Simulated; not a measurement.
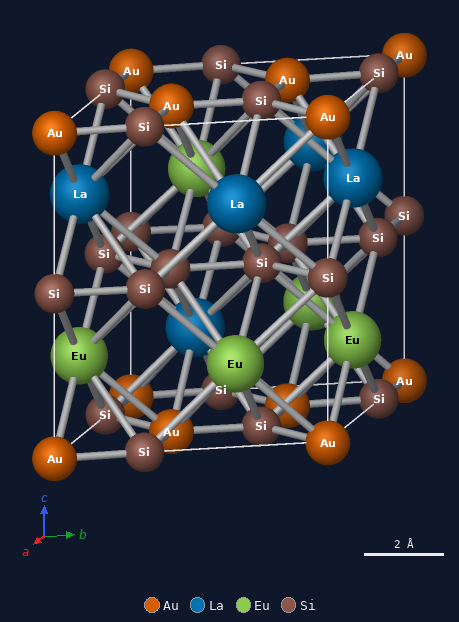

Fig. 1: The input geometry (ball-and-stick view of the cell of the calculation, seen at an oblique angle). An atom can appear more than once, as a periodic image. Near neighbours in the periodic cell (some may lie outside the picture): Au has 3 Eu at 3.22 to 3.30 Å, 3 La at 3.19 to 3.27 Å and 3 Si at 2.37 to 2.44 Å; La has 3 Au at 3.19 to 3.27 Å and 9 Si at 3.17 to 3.28 Å; Eu has 3 Au at 3.22 to 3.30 Å and 9 Si at 3.15 to 3.29 Å; Si has 3 Eu at 3.15 to 3.24 Å, 3 La at 3.17 to 3.25 Å and 3 Si at 2.37 to 2.43 Å; Si has 3 Au at 2.37 to 2.44 Å, 3 Eu at 3.20 to 3.29 Å and 3 La at 3.19 to 3.28 Å.

## Run report: LaEuAuSi₃, single-point calculation (part 1 of 2)

The run: single-point calculation of LaEuAuSi₃ (18 atoms in the cell). Method and program: DFT PBEsol, scalar-relativistic, plane waves, PAW, spin-polarised.

The structure derives from a Materials Project entry. It belongs to a series of runs on one base structure; here: search for the state of the open shells. Figures and captions count atoms from 1; the log counts them from 0 in places.

**Input file**
```yaml
crystal:
  lattice:
    - [6.2483055564, -3.6074609007, 0.0]
    - [4.9e-09, 7.2149217928, 0.0]
    - [0.0, 0.0, 8.5569033071]
  atoms:
    - { symbol: Au, position: [0.0002431992, 0.0012207891, -0.0039562272] }
    - { symbol: Au, position: [0.6653970679, 0.3351517097, -0.0005684126] }
    - { symbol: Au, position: [0.3341290651, 0.6666560557, -0.0006453644] }
    - { symbol: La, position: [0.330945602, 0.3283404111, 0.2554627161] }
    - { symbol: Eu, position: [0.0010344186, 0.6632093439, 0.2554837892], spin: 6.0 }
    - { symbol: Eu, position: [0.6685741285, 0.9985998266, 0.2492611566], spin: 6.0 }
    - { symbol: Eu, position: [0.3324381254, 0.3339891991, 0.7441909105], spin: 6.0 }
    - { symbol: La, position: [-0.0031021304, 0.6669024861, 0.7459141065] }
    - { symbol: La, position: [0.6709589431, 1.0007705711, 0.7468416326] }
    - { symbol: Si, position: [0.0031915352, 0.0016116034, 0.5035431355] }
    - { symbol: Si, position: [0.665072852, 0.33127999, 0.4992302462] }
    - { symbol: Si, position: [0.3315892429, 0.6674946603, 0.4978431731] }
    - { symbol: Si, position: [0.9957573942, 0.3287356899, -0.0010562463] }
    - { symbol: Si, position: [0.6616882854, 0.6624164841, -0.0008505483] }
    - { symbol: Si, position: [0.332730837, 1.0000930337, 0.0041222092] }
    - { symbol: Si, position: [0.9982918417, 0.3327259213, 0.5008515791] }
    - { symbol: Si, position: [0.6645330149, 0.6654818797, 0.5004484126] }
    - { symbol: Si, position: [0.327866774, 0.9953861089, 0.4981495462] }
basis:
  ecutwfc: 420
kpoints:
  mp_grid: { grid: [1, 1, 1], shift: [0.0, 0.0, 0.0] }
hamiltonian:
  xc: pbesol
scf:
  occupations: { method: gaussian, width: 0.05 }
output:
  forces: true
  stress: true
  eigenvalues: true
  populations: true
  hubbard: { sites: [{ species: Eu, l: f }] }
magnetization:
  spin_polarized: true
```

Launched with:
```bash
dft run input.yaml --threads 8 --pin off --max-ram 14336MiB --backend cpu --events-out ev --progress --plain --runs-dir out
```

**What the program printed**
```
Warning: where an SCF of this run starts from atoms to list the orders of its open shells, Eu (sites 4, 5, 6, from 0) starts with 6.32 μB on its 4f shell, in the place of the 6.00 μB that the deck gives it: an open f shell starts with all that it can hold by Hund's first rule. To start from spheres of the given moment, type scf.initial_density.shell_occupations: []
La: projections on atomic orbitals take those of the free atom [Kr 4d10] 4f0 5s2 5p6 5d1 6s2, of charge +0.00 (hamiltonian.pseudopotentials.projection_atoms); the dataset's partial waves leave at most 1.9e-5 of an orbital's norm unspanned inside its sphere
Eu: projections on atomic orbitals take those of the free atom [Kr 4d10] 4f7 5s2 5p6 5d0 6s2, of charge +0.00 (hamiltonian.pseudopotentials.projection_atoms); the dataset's partial waves leave at most 1.0e-3 of an orbital's norm unspanned inside its sphere
Engine: dft, aarch64-unknown-linux-gnu
Pseudopotentials: kind: paw
Pseudopotential: Au, paw, valence charge 19, recommended cutoff 420 eV (normal), Au.paw
Pseudopotential: La, paw, valence charge 11, recommended cutoff 420 eV (normal), La.paw
Pseudopotential: Eu, paw, valence charge 17, recommended cutoff 420 eV (normal), Eu.paw
Pseudopotential: Si, paw, valence charge 4, recommended cutoff 420 eV (normal), Si.paw
Functional definition: PBEsol
  exchange = pbesol_x
  correlation = pbesol_c
Crystal: 18 atoms, lattice volume = 385.754 Å³
Basis set: ecut = 420 eV, 7481 PW (Γ), exchange–correlation on 100×100×120 points (8 copies of the dense FFT grid, shifted against one another)
Bands: 117, of which v1, the nominal top of the filled ones, is band 89 counted from 1 (88 counted from 0)
Symmetry: 1 space group operations
Space group: P1 (ITA 1), of the structure as read, at distance tolerance 7.3e-5 Å
Magnetic group: BNS 1.1 (UNI 1), of the structure as read, at distance tolerance 7.3e-5 Å
k-points: 1
Non-local potential: Au, projectors of the file, l = 0: 3, l = 1: 2, l = 2: 2, l = 3: 1
Non-local potential: La, projectors of the file, l = 0: 3, l = 1: 2, l = 2: 2, l = 3: 3
Non-local potential: Eu, projectors of the file, l = 0: 3, l = 1: 2, l = 2: 2, l = 3: 3
Non-local potential: Si, projectors of the file, l = 0: 2, l = 1: 2, l = 2: 2
PAW form: soft (Blöchl's): semilocal exchange-correlation on the pseudo side does not see the compensation charge
PAW frozen core: Au, regenerated for the run's functional, and the local potential with it (the file was generated under x = pbe(κ = 0.804, μ = 0.2195149727645171), c = pbe(β = 0.06672455060314922))
PAW frozen core: La, regenerated for the run's functional, and the local potential with it (the file was generated under x = pbe(κ = 0.804, μ = 0.2195149727645171), c = pbe(β = 0.06672455060314922))
PAW frozen core: Eu, regenerated for the run's functional, and the local potential with it (the file was generated under x = pbe(κ = 0.804, μ = 0.2195149727645171), c = pbe(β = 0.06672455060314922))
PAW frozen core: Si, regenerated for the run's functional, and the local potential with it (the file was generated under x = pbe(κ = 0.804, μ = 0.2195149727645171), c = pbe(β = 0.06672455060314922))
PAW one-centre angular grid: Au, 590 points (default); XC on 64 Gauss nodes
PAW one-centre angular grid: La, 590 points (default); XC on 64 Gauss nodes
PAW one-centre angular grid: Eu, 590 points (default); XC on 64 Gauss nodes
PAW one-centre angular grid: Si, 110 points (default); XC on 64 Gauss nodes
Initial density: superposition of atomic densities (chi_scale 0.1, normalization cell, long waves kept (reshape's long-wave potential 0.34 eV rms))
Starting moments: Σ|m| = 18 μB on 3 of 18 sites
Initial wavefunctions: pseudopotential atomic-orbital guess
Functional: x = pbesol(κ = 0.804, μ = 0.12345679012345678), c = pbesol(β = 0.046)
SCF iter   1: F=—  HF=-89215.818128 eV  |F-HF|=—  |Δ(HF+E_count)|=         —  Δρ=2.75e-1 (↑2.75e-1 ↓2.67e-1)  dr2=3.32e3  dr2_m=9.35e-1  M=20.766 μB ∫|m|=20.898 μB  β_m=0.30  ethr=3.10e-3  ⟨swp⟩=9.0  Hψ=1085  notcnv=0
Mixer restart at iter 1: flushing history
preconditioner: auto → Kerker (q_TF=auto, 2.396 Å⁻¹)  [metal: Δε(μ)=0.042 eV  Ē_g=8.377 eV  σ=0.050 eV  W_gap=0.40  n_scr=84 (ndim 8)  ℏωp=22.4 eV  f_vac=0.000  D(μ)=97.11/eV (n_scr^D=1980)]
spin=Collinear: Kerker preconditioning applied to the charge; magnetization (m = ρ↑ − ρ↓) channel mixes plain (no charge-response kernel on spin).
SCF iter   2: F=—  HF=-89135.996726 eV  |F-HF|=—  |Δ(HF+E_count)|=    7.98e1  Δρ=6.29e-2 (↑6.29e-2 ↓5.88e-2)  dr2=1.18e2  dr2_m=4.45e-1  M=20.116 μB ∫|m|=20.603 μB  β_m=0.28  ethr=3.10e-3  ⟨swp⟩=18.0  Hψ=1717  notcnv=0  defer=23
SCF iter   3: F=—  HF=-89123.230765 eV  |F-HF|=—  |Δ(HF+E_count)|=    1.28e1  Δρ=4.81e-2 (↑4.81e-2 ↓4.52e-2)  dr2=7.95e1  dr2_m=2.67e-1  M=19.492 μB ∫|m|=20.689 μB  β_m=0.59  ethr=3.10e-3  ⟨swp⟩=5.5  Hψ=518  notcnv=0  defer=28
SCF iter   4: F=—  HF=-89102.407433 eV  |F-HF|=—  |Δ(HF+E_count)|=    2.08e1  Δρ=1.66e-2 (↑1.63e-2 ↓1.66e-2)  dr2=1.33e1  dr2_m=6.16e-2  M=19.079 μB ∫|m|=21.449 μB  β_m=0.66  ethr=3.10e-3  ⟨swp⟩=11.0  Hψ=1395  notcnv=0  defer=24
SCF iter   5: F=—  HF=-89101.794204 eV  |F-HF|=—  |Δ(HF+E_count)|=   6.13e-1  Δρ=1.01e-2 (↑9.81e-3 ↓1.01e-2)  dr2=4.58e0  dr2_m=1.98e-2  M=19.442 μB ∫|m|=21.358 μB  β_m=0.71  ethr=3.10e-3  ⟨swp⟩=6.0  Hψ=391  notcnv=0  defer=24
SCF iter   6: F=—  HF=-89101.495229 eV  |F-HF|=—  |Δ(HF+E_count)|=   2.99e-1  Δρ=8.24e-3 (↑8.24e-3 ↓6.86e-3)  dr2=1.69e0  dr2_m=1.87e-2  M=19.874 μB ∫|m|=21.457 μB  β_m=0.80  ethr=2.59e-3  ⟨swp⟩=5.0  Hψ=320  notcnv=0  defer=24
SCF iter   7: F=—  HF=-89101.317452 eV  |F-HF|=—  |Δ(HF+E_count)|=   1.78e-1  Δρ=4.46e-3 (↑4.46e-3 ↓3.35e-3)  dr2=4.63e-1  dr2_m=8.17e-3  M=19.878 μB ∫|m|=21.527 μB  β_m=0.72  ethr=9.56e-4  ⟨swp⟩=6.0  Hψ=477  notcnv=0  defer=28
SCF iter   8: F=—  HF=-89101.216810 eV  |F-HF|=—  |Δ(HF+E_count)|=   1.01e-1  Δρ=1.92e-3 (↑1.92e-3 ↓1.55e-3)  dr2=1.46e-1  dr2_m=1.19e-3  M=19.892 μB ∫|m|=21.620 μB  β_m=0.69  ethr=2.61e-4  ⟨swp⟩=5.5  Hψ=369  notcnv=0  defer=28
SCF iter   9: F=—  HF=-89101.198649 eV  |F-HF|=—  |Δ(HF+E_count)|=   1.82e-2  Δρ=1.40e-3 (↑1.40e-3 ↓1.35e-3)  dr2=5.62e-2  dr2_m=4.25e-4  M=19.824 μB ∫|m|=21.687 μB  β_m=0.84  ethr=8.24e-5  ⟨swp⟩=5.5  Hψ=576  notcnv=0  defer=28
SCF iter  10: F=—  HF=-89101.186397 eV  |F-HF|=—  |Δ(HF+E_count)|=   1.23e-2  Δρ=5.24e-4 (↑5.24e-4 ↓3.71e-4)  dr2=4.15e-3  dr2_m=4.16e-4  M=19.621 μB ∫|m|=21.781 μB  β_m=0.92  ethr=3.17e-5  ⟨swp⟩=5.0  Hψ=495  notcnv=0  defer=27
SCF iter  11: F=—  HF=-89101.188677 eV  |F-HF|=—  |Δ(HF+E_count)|=   2.28e-3  Δρ=5.71e-4 (↑5.71e-4 ↓4.17e-4)  dr2=1.74e-3  dr2_m=6.52e-4  M=19.424 μB ∫|m|=21.896 μB  β_m=0.96  ethr=2.34e-6  ⟨swp⟩=3.5  Hψ=428  notcnv=0  defer=28
SCF iter  12: F=—  HF=-89101.193233 eV  |F-HF|=—  |Δ(HF+E_count)|=   4.56e-3  Δρ=5.08e-4 (↑5.08e-4 ↓3.18e-4)  dr2=1.33e-3  dr2_m=4.46e-4  M=19.160 μB ∫|m|=22.072 μB  β_m=0.98  ethr=9.84e-7  ⟨swp⟩=2.5  Hψ=439  notcnv=0  defer=27
SCF iter  13: F=—  HF=-89101.194702 eV  |F-HF|=—  |Δ(HF+E_count)|=   1.47e-3  Δρ=4.69e-4 (↑4.69e-4 ↓1.70e-4)  dr2=1.30e-3  dr2_m=2.10e-4  M=19.056 μB ∫|m|=22.171 μB  β_m=0.87  ethr=7.50e-7  ⟨swp⟩=2.5  Hψ=435  notcnv=0  defer=27
SCF iter  14: F=—  HF=-89101.194785 eV  |F-HF|=—  |Δ(HF+E_count)|=   8.32e-5  Δρ=1.99e-4 (↑1.99e-4 ↓1.03e-4)  dr2=2.49e-4  dr2_m=4.56e-5  M=19.068 μB ∫|m|=22.170 μB  β_m=0.94  ethr=7.37e-7  ⟨swp⟩=2.0  Hψ=384  notcnv=0  defer=27
SCF iter  15: F=—  HF=-89101.194922 eV  |F-HF|=—  |Δ(HF+E_count)|=   1.37e-4  Δρ=6.95e-5 (↑6.95e-5 ↓3.19e-5)  dr2=2.80e-5  dr2_m=5.02e-6  M=19.057 μB ∫|m|=22.188 μB  β_m=0.92  ethr=1.41e-7  ⟨swp⟩=2.5  Hψ=439  notcnv=0  defer=27
SCF iter  16: F=—  HF=-89101.196589 eV  |F-HF|=—  |Δ(HF+E_count)|=   1.67e-3  Δρ=3.54e-5 (↑3.54e-5 ↓2.29e-5)  dr2=4.65e-6  dr2_m=2.24e-6  M=19.057 μB ∫|m|=22.189 μB  β_m=0.84  ethr=1.58e-8  ⟨swp⟩=3.0  Hψ=440  notcnv=0  defer=27
SCF iter  17: F=—  HF=-89101.196595 eV  |F-HF|=—  |Δ(HF+E_count)|=   5.91e-6  Δρ=1.65e-5 (↑1.65e-5 ↓1.30e-5)  dr2=1.38e-6  dr2_m=5.95e-7  M=19.051 μB ∫|m|=22.197 μB  β_m=0.84  ethr=2.63e-9  ⟨swp⟩=3.0  Hψ=447  notcnv=0  defer=27
SCF iter  18: F=—  HF=-89101.196597 eV  |F-HF|=—  |Δ(HF+E_count)|=   1.39e-6  Δρ=5.01e-6 (↑5.01e-6 ↓3.69e-6)  dr2=1.76e-7  dr2_m=4.38e-8  M=19.053 μB ∫|m|=22.194 μB  β_m=0.85  ethr=7.78e-10  ⟨swp⟩=2.0  Hψ=386  notcnv=0  defer=27
SCF iter  19: F=—  HF=-89101.196597 eV  |F-HF|=—  |Δ(HF+E_count)|=   6.92e-8  Δρ=4.50e-6 (↑4.50e-6 ↓2.29e-6)  dr2=7.09e-8  dr2_m=2.91e-8  M=19.053 μB ∫|m|=22.194 μB  β_m=0.69  ethr=9.92e-11  ⟨swp⟩=2.5  Hψ=431  notcnv=0  defer=27
SCF iter  20: F=—  HF=-89101.196597 eV  |F-HF|=—  |Δ(HF+E_count)|=   5.07e-8  Δρ=1.13e-6 (↑1.13e-6 ↓8.15e-7)  dr2=6.17e-9  dr2_m=2.32e-9  M=19.053 μB ∫|m|=22.195 μB  β_m=0.81  ethr=4.00e-11  ⟨swp⟩=2.0  Hψ=389  notcnv=0  defer=27
SCF iter  21: F=-89101.196597 eV  HF=-89101.196597 eV  |F-HF|=5.12e-8  |Δ(HF+E_count)|=   1.09e-8  Δρ=3.30e-6 (↑3.30e-6 ↓2.73e-7)  dr2=5.05e-8  dr2_m=9.63e-9  M=19.053 μB ∫|m|=22.195 μB  ethr=3.49e-12  ⟨swp⟩=21.0  Hψ=1793  notcnv=0
SCF 1 converged in 21 iterations: F = -89101.196597 eV  dr2 = 5.05e-8
  greatest PAW one-centre occupation: 1.001 electrons in one spin orbital (limit 2), on the Au atom at site 2 (counted from 0), in its partial waves of l = 0
```

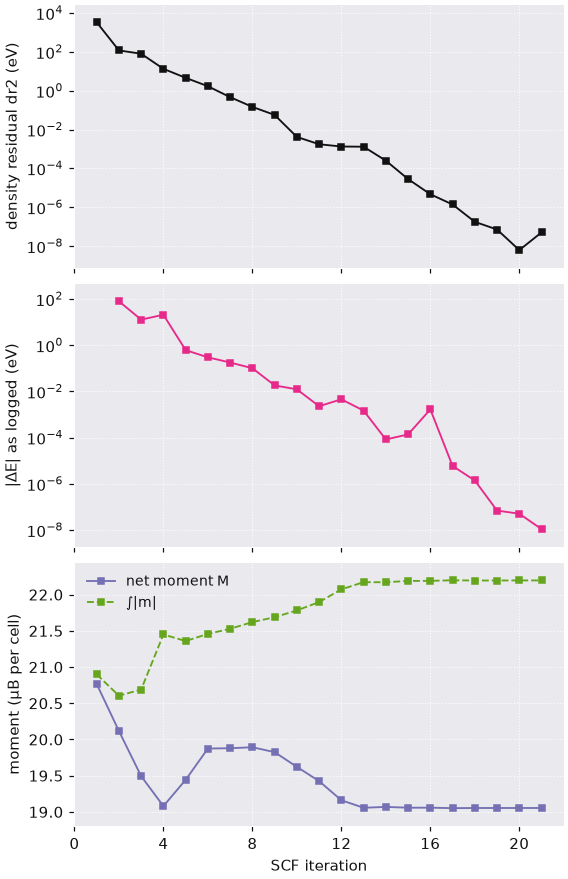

Fig. 2: Convergence of the self-consistent field: density residual dr2, size of the energy change and magnetic moment against the SCF iteration. The residual comes down, with one marked jump up, by a factor of about 8, at step 21. The net moment goes from 20.8 to 19.1 μB per cell.

```
SCF converged after 21 iterations
Magnetization: 19.0530 μB (98.0265 up, 78.9735 down)
Absolute magnetization: 22.2127 μB (∫|ρ↑−ρ↓|, with the PAW one-centre terms)
Spin contamination: 1.7442 ħ² per cell (⟨S²⟩ above its minimum at these occupations)
Per-site moments (μB) at R_I (Å): [(0.002126570691186697, 0.9815318920376814), (0.002134676508446825, 0.9795568784531034), (0.002835387712049206, 0.9812370138062614), (-0.15608181350567174, 1.3064175574072552), (6.6435236167733365, 1.2989449113514073), (6.663666273625634, 1.318135738933431), (6.7015976661555605, 1.300351616520363), (-0.13542739301937018, 1.306094837067116), (-0.13889961403432077, 1.3087037151779521), (-0.0381587254204142, 0.9758656027833478), (-0.0387995805332206, 0.9895833498382258), (-0.03646130415191563, 0.9814426687553229), (-0.004436828353907016, 0.9815318920376814), (-0.006399421507212629, 0.9795568784531034), (-0.0062727335084029785, 0.9916273345036518), (-0.016608321575242623, 0.9895833498382258), (-0.017631245704890844, 0.9939436041969761), (-0.014906360890678611, 0.9758656027833478)]
Free energy (F): -89101.196597 eV
Harris-Foulkes:  -89101.196597 eV  (|F-HF|=5.12e-8)
Internal energy: -89101.187352 eV  (E = F + TS)
E sigma→0 (E₀):  -89101.191975 eV
Entropy (-TS):   -0.009244 eV (-0.514 meV/atom)
Fermi energy:    12.382391 eV
```

Cost: the PBEsol single point behind this (18 atoms in its input) needed 5.3 s of wall time on 8 threads of Arm Neoverse V2, with a peak memory of 0.75 GiB. The host was shared with other jobs. The program was a development build.
